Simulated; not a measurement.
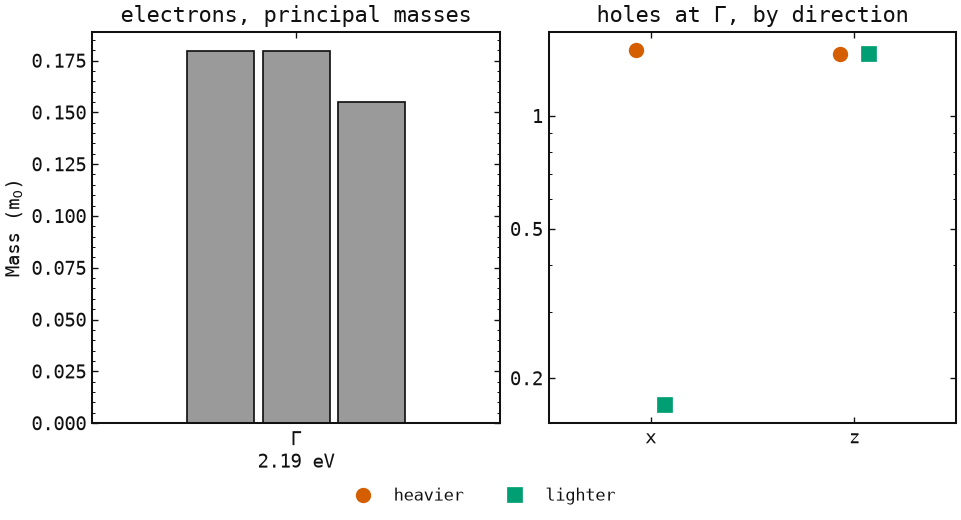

Effective masses at the band extrema of wurtzite ZnS, space group P6_3mc, 4 atoms in the cell, in a cell relaxed beforehand (a = 3.738 Å, c = 6.143 Å (hexagonal axes)), in units of the free-electron mass, from finite differences of the levels. Left, the three principal masses of each conduction valley, with its energy above the valence top; right, the masses of the bands that meet at the valence top.

Method: LDA, all-electron LAPW, no spin polarisation, no spin-orbit coupling, 6×6×4 k mesh.

> What are the masses of the lowest valley?

It lies at Γ, 2.19 eV above the valence top, with one mass of 0.155 and two of 0.18. Its 1 equivalent valley gives a density-of-states mass N^(2/3) (m1 m2 m3)^(1/3) = 0.171.

> How do the hole masses depend on direction?

Along x (in the plane) 1.5 and 0.169; along z (along c) 1.47 and 1.47.

Not shown: a further valence band at Γ, 0.104 eV under the top.

LDA, GGA and most meta-GGA functionals understate gaps. The usual form of ZnS is zincblende, though both occur. Without spin-orbit coupling the bands that meet at the top aren't the heavy and light holes of experiment. An understated gap makes light masses too light.

The run behind this (4 atoms in its input) needed 28 s of wall time on one thread of Intel Xeon Platinum 8375C (Ice Lake), with a peak memory of 0.37 GiB. Launch command: `dft run input.yaml --threads 1 --pin off --max-ram 3072MiB --backend cpu --events-out ev --progress --plain --runs-dir out`. The host was shared, and the program was a development build.
